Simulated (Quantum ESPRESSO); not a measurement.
**GaP (F-43m): phonons by level of theory**

Aim: how far do the phonons of GaP (F-43m) hang on the functional and the potentials?

Program: Quantum ESPRESSO 7.5. Level of theory: DFT LDA, scalar-relativistic, plane waves, PseudoDojo norm-conserving pseudopotentials. Results are calculated unless marked as measured.

The experiments to compare with:

For GaP, zinc blende (literature value (Ref. 21), 300 K), “Temperature dependence of the optical phonon reflection band in GaP” (2021, arxiv:2105.06662) quotes earlier work: Raman mode (TO at Gamma) 367.3 cm⁻¹; infrared mode (TO at Gamma) 366.3 ± 0.3 cm⁻¹.

### 1. The starting structure

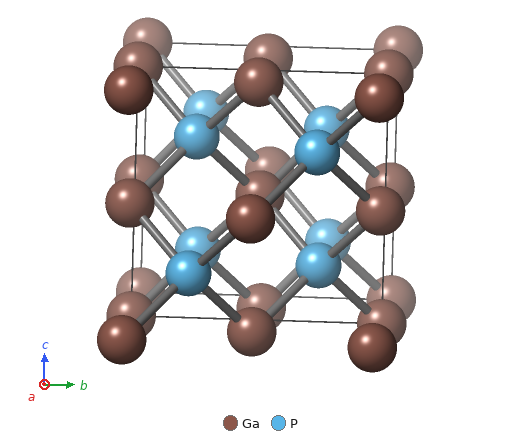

Start, viewed slightly off an axis; gallium brown, phosphorus blue. 2×1×1 cells are drawn. This picture shows the conventional cell, with its axes. Bonds to atoms that aren't drawn are left out. Some periodic images of atoms are drawn too.

Structure file:

```cif
data_structure
_symmetry_space_group_name_H-M 'P 1'
_symmetry_Int_Tables_number 1
_cell_length_a 3.8541
_cell_length_b 3.8541
_cell_length_c 3.8541
_cell_angle_alpha 60.000
_cell_angle_beta 60.000
_cell_angle_gamma 60.000
_cell_volume 40.48
loop_
_atom_site_label
_atom_site_type_symbol
_atom_site_fract_x
_atom_site_fract_y
_atom_site_fract_z
_atom_site_occupancy
Ga1 Ga 0.00000 0.00000 0.00000 1
P2 P 0.25000 0.25000 0.25000 1
```

### 2. A probe with smearing

Before anything dear is run, a loose run with smearing shows whether this is a metal and how far the cell is from rest.

probe.in

```
&control
   calculation = 'scf'
   prefix = 'x'
   outdir = './tmp'
   pseudo_dir = './pseudo'
   tprnfor = .true.
   tstress = .true.
   verbosity = 'high'
/
&system
   ibrav = 2
   celldm(1) = 10.29995224
   nat = 2
   ntyp = 2
   ecutwfc = 80.0
   occupations = 'smearing'
   smearing = 'gaussian'
   degauss = 0.01
/
&electrons
   conv_thr = 1.0d-07
   mixing_beta = 0.7
   electron_maxstep = 100
/
ATOMIC_SPECIES
 Ga     69.7230  Ga.upf
 P      30.9738  P.upf
ATOMIC_POSITIONS crystal
 Ga     0.000000000   0.000000000   0.000000000
 P      0.250000000   0.250000000   0.250000000
K_POINTS automatic
 6 6 6 0 0 0
```

Run with:

```bash
$ OMP_NUM_THREADS=1 mpirun -n 4 pw.x -nk 4 -in probe.in > probe.out
```

The program printed:

```text
[banners, grids, parts of the stress and lines that vanish by symmetry left out]
Program PWSCF v.7.5
     bravais-lattice index     =            2
     lattice parameter (alat)  =      10.3000  a.u.
[...]
kinetic-energy cutoff     =      80.0000  Ry
     charge density cutoff     =     320.0000  Ry
     scf convergence threshold =      1.0E-07
[...]
Exchange-correlation= SLA  PW   NOGX NOGC
                           (   1   4   0   0   0   0   0)
[...]
24 Sym. Ops. (no inversion) found
[...]
(     0          1          0      )
                  (     0          0          1      )
[...]
(  0.0000000  1.0000000  0.0000000 )
                  (  0.0000000  0.0000000  1.0000000 )
[...]
(     1          0         -1      )
                  (     0          0         -1      )
[...]
(  0.0000000  1.0000000  0.0000000 )
[...]
(    -1          0          1      )
                  (    -1          0          0      )
[...]
(  0.0000000  0.0000000  1.0000000 )
                  (  0.0000000 -1.0000000  0.0000000 )
[...]
number of k points=    16  Gaussian smearing, width (Ry)=  0.0100
[...]
End of self-consistent calculation
[...]
the Fermi energy is     8.2342 ev
!    total energy              =    -166.69658619 Ry
[...]
convergence has been achieved in   6 iterations
[...]
atom    1 type  1   force =     0.00000000    0.00000000   -0.00000000
     atom    2 type  2   force =     0.00000000    0.00000000    0.00000000
[...]
Total force =     0.000000     Total SCF correction =     0.000000
[...]
total   stress  (Ry/bohr**3)                   (kbar)     P=      -29.08
[...]
XML data file, charge density, pseudopotentials, collected wavefunctions

   JOB DONE.
```

It took 3 s on 4 MPI ranks of INTEL XEON PLATINUM 8581C at 2.10GHz (Emerald Rapids), shared host.

Read from the output:

```yaml
volume_per_atom: 20.24 Å³
pressure: -2.908 GPa
gap_on_the_k_mesh: 1.498 eV
```

A gap of 1.5 eV opens on this mesh, so the crystal is taken as an insulator; the start stands at -2.9 GPa.

### 3. Relaxation

The relaxation runs at a cutoff a fifth above that of the response, since stress converges more slowly with the basis than frequencies do. Forces and stress are brought to rest with tight thresholds.

relax.in

```
&control
   calculation = 'vc-relax'
   prefix = 'x'
   outdir = './tmp'
   pseudo_dir = './pseudo'
   tprnfor = .true.
   tstress = .true.
   forc_conv_thr = 2.0d-05
   etot_conv_thr = 1.0d-07
   nstep = 40
/
&system
   ibrav = 2
   celldm(1) = 10.29995224
   nat = 2
   ntyp = 2
   ecutwfc = 96
   occupations = 'fixed'
   nbnd = 11
/
&electrons
   conv_thr = 1.0d-11
   mixing_beta = 0.7
   electron_maxstep = 100
/
&ions
/
&cell
   press_conv_thr = 0.2
/
ATOMIC_SPECIES
 Ga     69.7230  Ga.upf
 P      30.9738  P.upf
ATOMIC_POSITIONS crystal
 Ga     0.000000000   0.000000000   0.000000000
 P      0.250000000   0.250000000   0.250000000
K_POINTS automatic
 8 8 8 0 0 0
```

Run with:

```bash
$ OMP_NUM_THREADS=1 mpirun -n 4 pw.x -nk 4 -in relax.in > relax.out
```

The program printed:

```text
[banners, grids, parts of the stress and lines that vanish by symmetry left out]
[banner, memory and clock lines left out]
Program PWSCF v.7.5

[...]
kinetic-energy cutoff     =      96.0000  Ry
     charge density cutoff     =     384.0000  Ry
     scf convergence threshold =      1.0E-11
[...]
energy convergence thresh.=      1.0E-07
     force convergence thresh. =      2.0E-05
     press convergence thresh. =      2.0E-01
     Exchange-correlation= SLA  PW   NOGX NOGC
                           (   1   4   0   0   0   0   0)
[...]
24 Sym. Ops. (no inversion) found
[...]
number of k points=    29
[...]
End of self-consistent calculation
[...]
highest occupied, lowest unoccupied level (ev):     7.3597    8.8595
!    total energy              =    -166.69775683 Ry
[...]
convergence has been achieved in  10 iterations
[...]
atom    1 type  1   force =    -0.00000000    0.00000000   -0.00000000
     atom    2 type  2   force =     0.00000000   -0.00000000    0.00000000
     Total force =     0.000000     Total SCF correction =     0.000000
[...]
total   stress  (Ry/bohr**3)                   (kbar)     P=      -29.11
[...]
number of bfgs steps    =   0
[...]
CELL_PARAMETERS (alat= 10.29995224)
[...]
ATOMIC_POSITIONS (crystal)
Ga              -0.0000000000       -0.0000000000        0.0000000000
P                0.2500000000        0.2500000000        0.2500000000
[...]
New effective cutoffs (rho, wfc):  386.36   96.94
[...]
End of self-consistent calculation
[...]
highest occupied, lowest unoccupied level (ev):     7.5560    9.0336
!    total energy              =    -166.69839493 Ry
[...]
convergence has been achieved in   7 iterations
[...]
atom    1 type  1   force =     0.00000000    0.00000000   -0.00000000
     atom    2 type  2   force =    -0.00000000   -0.00000000    0.00000000
     Total force =     0.000000     Total SCF correction =     0.000000
[...]
total   stress  (Ry/bohr**3)                   (kbar)     P=      -17.27
[...]
number of bfgs steps    =   1
[...]
CELL_PARAMETERS (alat= 10.29995224)
[...]
ATOMIC_POSITIONS (crystal)
Ga              -0.0000000000       -0.0000000000        0.0000000000
P                0.2500000000        0.2500000000        0.2500000000
[...]
New effective cutoffs (rho, wfc):  391.89   98.32
[...]
End of self-consistent calculation
[...]
highest occupied, lowest unoccupied level (ev):     7.8428    9.2779
!    total energy              =    -166.69871300 Ry
[...]
convergence has been achieved in   9 iterations
[...]
atom    1 type  1   force =     0.00000000    0.00000000    0.00000000
     atom    2 type  2   force =     0.00000000    0.00000000    0.00000000
     Total force =     0.000000     Total SCF correction =     0.000000
[...]
total   stress  (Ry/bohr**3)                   (kbar)     P=        1.15
[...]
number of bfgs steps    =   2
[...]
CELL_PARAMETERS (alat= 10.29995224)
[...]
ATOMIC_POSITIONS (crystal)
[...]
New effective cutoffs (rho, wfc):  391.54   98.24
[...]
End of self-consistent calculation
[...]
highest occupied, lowest unoccupied level (ev):     7.8248    9.2627
!    total energy              =    -166.69871431 Ry
[...]
convergence has been achieved in   7 iterations
[...]
atom    1 type  1   force =     0.00000000    0.00000000    0.00000000
     atom    2 type  2   force =     0.00000000    0.00000000   -0.00000000
     Total force =     0.000000     Total SCF correction =     0.000000
[...]
total   stress  (Ry/bohr**3)                   (kbar)     P=       -0.04
[...]
number of bfgs steps    =   3
[...]
small trust_radius: resetting bfgs history
[...]
CELL_PARAMETERS (alat= 10.29995224)
[...]
ATOMIC_POSITIONS (crystal)
[...]
New effective cutoffs (rho, wfc):  391.55   98.24
[...]
End of self-consistent calculation
[...]
highest occupied, lowest unoccupied level (ev):     7.8251    9.2629
!    total energy              =    -166.69871431 Ry
[...]
convergence has been achieved in   4 iterations
[...]
atom    1 type  1   force =    -0.00000000    0.00000000   -0.00000000
     atom    2 type  2   force =     0.00000000   -0.00000000    0.00000000
     Total force =     0.000000     Total SCF correction =     0.000000
[...]
total   stress  (Ry/bohr**3)                   (kbar)     P=       -0.02
[...]
bfgs converged in   5 scf cycles and   4 bfgs steps
[...]
End of BFGS Geometry Optimization
     Final enthalpy           =    -166.6987143098 Ry
     File ./tmp/x.bfgs deleted, as requested
[...]
CELL_PARAMETERS (alat= 10.29995224)
[...]
ATOMIC_POSITIONS (crystal)
Ga              -0.0000000000       -0.0000000000        0.0000000000
P                0.2500000000        0.2500000000        0.2500000000
[...]
Final scf calculation at the relaxed structure.
[...]
kinetic-energy cutoff     =      96.0000  Ry
     charge density cutoff     =     384.0000  Ry
     scf convergence threshold =      1.0E-13
[...]
press convergence thresh. =      2.0E-01
     Exchange-correlation= SLA  PW   NOGX NOGC
                           (   1   4   0   0   0   0   0)
[...]
24 Sym. Ops. (no inversion) found
[...]
number of k points=    29
[...]
End of self-consistent calculation
[...]
highest occupied, lowest unoccupied level (ev):     7.8251    9.2629
!    total energy              =    -166.69871222 Ry
[...]
convergence has been achieved in  13 iterations
[...]
atom    1 type  1   force =    -0.00000000   -0.00000000    0.00000000
     atom    2 type  2   force =     0.00000000    0.00000000   -0.00000000
     Total force =     0.000000     Total SCF correction =     0.000000
[...]
total   stress  (Ry/bohr**3)                   (kbar)     P=       -0.02
[...]
XML data file, charge density, pseudopotentials, collected wavefunctions
```

Elapsed: 25 s, on 4 MPI ranks.

Step by step:

| step | energy less that of the first step (eV) | largest force (eV/Å) | pressure (GPa) | volume (Å³) |
| --- | --- | --- | --- | --- |
| 1 | 0.0000 | 0.0000 | -2.91 | 40.48 |
| 2 | -0.0087 | 0.0000 | -1.73 | 39.88 |
| 3 | -0.0130 | 0.0000 | 0.11 | 39.04 |
| 4 | -0.0130 | 0.0000 | 0.00 | 39.09 |
| 5 | -0.0130 | 0.0000 | 0.00 | 39.09 |
| 6 | -0.0130 | 0.0000 | 0.00 | 39.09 |

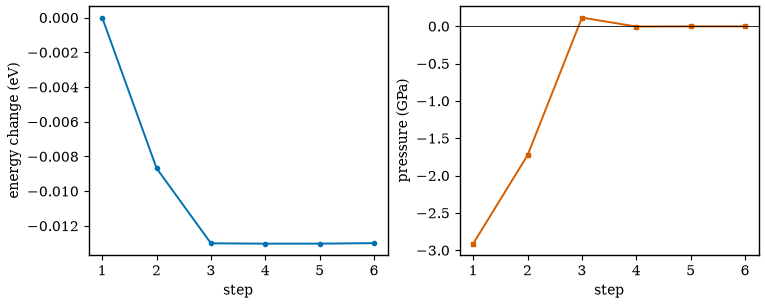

Energy and pressure along the relaxation.

| conventional cell, symmetrised | before | after | change |
| --- | --- | --- | --- |
| a (Å) | 5.451 | 5.387 | -1.2 % |
| b (Å) | 5.451 | 5.387 | -1.2 % |
| c (Å) | 5.451 | 5.387 | -1.2 % |
| volume (Å³/atom) | 20.24 | 19.55 | -3.4 % |

The relaxed structure:

```
Ga P
1.0
    -2.69373    0.00000    2.69373
     0.00000    2.69373    2.69373
    -2.69373    2.69373    0.00000
Ga P
1 1
Direct
  0.00000 0.00000 0.00000
  0.25000 0.25000 0.25000
```

The last row of the table of steps is pw.x's closing run on a basis chosen anew for the final cell, so its energy can jump.

Numbers from this step:

```yaml
volume_per_atom: 19.55 Å³
pressure: -0.002 GPa
gap_on_the_k_mesh: 1.438 eV
```

The volume changes by -3.4 % from the cell with which this run began.

### 4. Self-consistent run for the response

Perturbation theory inherits every error of the wavefunctions, so the threshold is set near the limit of the arithmetic. With a gap, occupations are fixed, which also allows the response to an electric field.

scf.in

```
&control
   calculation = 'scf'
   prefix = 'x'
   outdir = './tmp'
   pseudo_dir = './pseudo'
   tprnfor = .true.
   tstress = .true.
/
&system
   ibrav = 2
   celldm(1) = 10.18082738
   nat = 2
   ntyp = 2
   ecutwfc = 80.0
   occupations = 'fixed'
   nbnd = 11
/
&electrons
   conv_thr = 1.0d-12
   mixing_beta = 0.7
   electron_maxstep = 100
/
ATOMIC_SPECIES
 Ga     69.7230  Ga.upf
 P      30.9738  P.upf
ATOMIC_POSITIONS crystal
 Ga     0.000000000   0.000000000   0.000000000
 P      0.250000000   0.250000000   0.250000000
K_POINTS automatic
 8 8 8 0 0 0
```

Run with:

```bash
$ OMP_NUM_THREADS=1 mpirun -n 4 pw.x -nk 4 -in scf.in > scf.out
```

The program printed:

```text
[banners, grids, parts of the stress and lines that vanish by symmetry left out]
[banner, memory and clock lines left out]
Program PWSCF v.7.5

[...]
kinetic-energy cutoff     =      80.0000  Ry
     charge density cutoff     =     320.0000  Ry
     scf convergence threshold =      1.0E-12
[...]
Exchange-correlation= SLA  PW   NOGX NOGC
                           (   1   4   0   0   0   0   0)
[...]
24 Sym. Ops. (no inversion) found
[...]
number of k points=    29
[...]
End of self-consistent calculation
[...]
highest occupied, lowest unoccupied level (ev):     7.8252    9.2629
!    total energy              =    -166.69867242 Ry
[...]
convergence has been achieved in  11 iterations
[...]
atom    1 type  1   force =     0.00000000    0.00000000    0.00000000
     atom    2 type  2   force =    -0.00000000   -0.00000000    0.00000000
     Total force =     0.000000     Total SCF correction =     0.000000
[...]
total   stress  (Ry/bohr**3)                   (kbar)     P=       -0.29
[...]
XML data file, charge density, pseudopotentials, collected wavefunctions
```

Elapsed: 5.3 s, on 4 MPI ranks; 21 s of CPU time.

Numbers from this step:

```yaml
pressure: -0.02900 GPa
```

The cell stands at -0.029 GPa, close enough for phonons.

[end of part 1 of 4]

[Host names and launcher messages were left out of these logs when they were recorded.]

[Logs are printed without paths, hosts, clocks, repeated set-up lines and the standing remarks that a program may print on its own settings, such as how far it seeks lower states.]

[Hosts, paths, dates, database ids (printed as entryN), source tags and the programs' standing remarks are cut or masked in the printed files.]
